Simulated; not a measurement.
# CaF₂: infrared lines

Fluorite (CaF₂), cubic, space group Fm3̄m (No. 225), a = 5.511 Å. Zone-centre modes computed with PBE by linear response, at the computed lattice constants. Each line is drawn with a width of 12 cm⁻¹, chosen for the plot; the lines are those of transverse modes, and the longitudinal ones of polar modes lie higher.

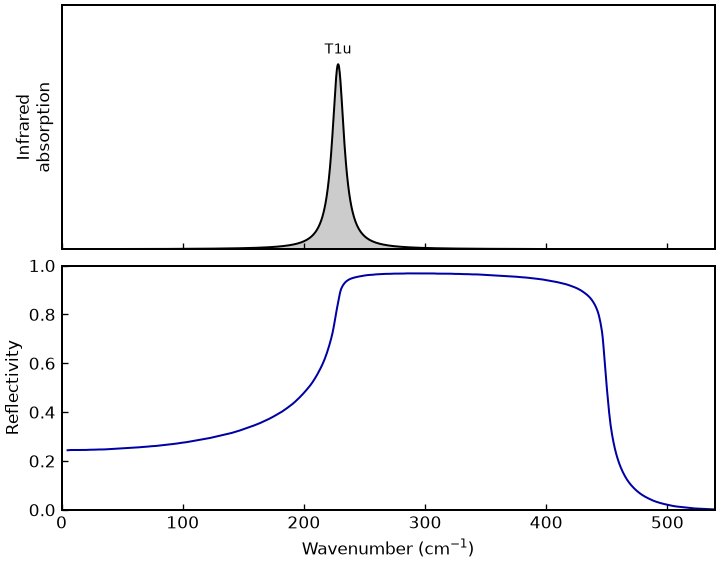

**At which wavenumber is the strongest infrared line?** 228.3 cm⁻¹.

**How many lines does the infrared spectrum show, counting those above 3 % of the strongest?** One, although there are 6 optical modes at the zone centre.

| frequency (cm⁻¹) | modes | symmetry | infrared (strongest = 100) |
| --- | --- | --- | --- |
| 228.3 | 3 | T1u | 100 |
| 305.8 | 3 | T2g | 0 |

More than 80 % of the light is reflected from about 225 to 445 cm⁻¹: the reststrahlen band. The reflectivity treats each mode as an oscillator whose damping is assumed to be 2 % of its frequency.

Cost of the run (DFPT phonons, PBE, CaF2, 3 atoms, k-mesh 8×8×8, cutoff 420 eV): 4.5 s of wall time on 8 threads of Arm Neoverse V2, shared host.
